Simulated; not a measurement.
# KCl: from ε₂ to the dielectric constant ε∞

Sylvite (KCl), space group Fm3̄m (No. 225), with a = 6.293 Å. The program computed the response with PBE, from independent transitions between the bands, on a mesh of 6 × 6 × 6 k-points, with Gaussian lines of 0.47 eV full width.

All transitions between bands add to the electrons' share of the dielectric constant, ε∞, each weighted by the inverse of its energy.

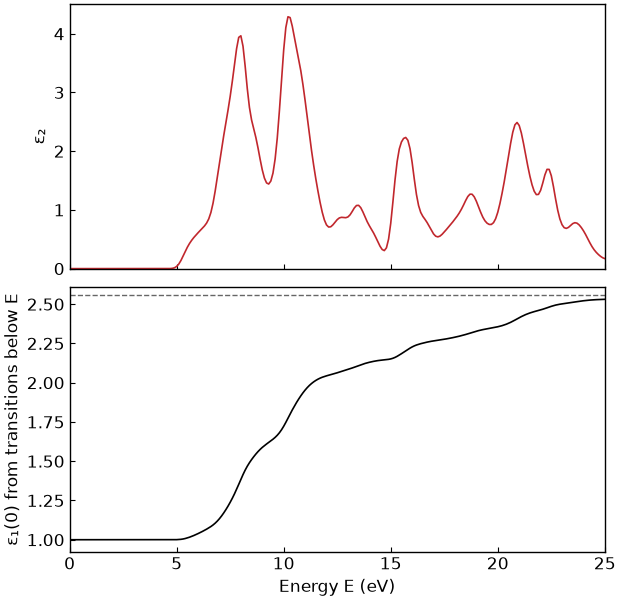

The lower curve adds up the transitions by ε₁(0) = 1 + (2/π) ∫ ε₂(E)/E dE, from zero to the energy on the axis. The dashed line marks where the run's own curve of ε₁ starts, 2.56. Half of what exceeds 1 is reached at 10.2 eV; transitions above 12 eV add 0.53. The integral ends at 2.53, so a small part comes from transitions beyond the plot. Weighted with E instead of 1/E, the same integral counts electrons: up to 25 eV it comes to 11.1 electrons for each KCl.

Local fields, left out here, as a rule lower ε∞. No excitons are included, and in a crystal with so wide a gap they dominate the measured onset. PBE as a rule gives too small a gap, and with it too large a dielectric constant.

Measured cost: 1.1 s on 16 threads of Arm Neoverse V2, shared host (SCF and optical response, PBE, KCl, 2 atoms, k-mesh 6×6×6, cutoff 420 eV, dense mesh 6×6×6).
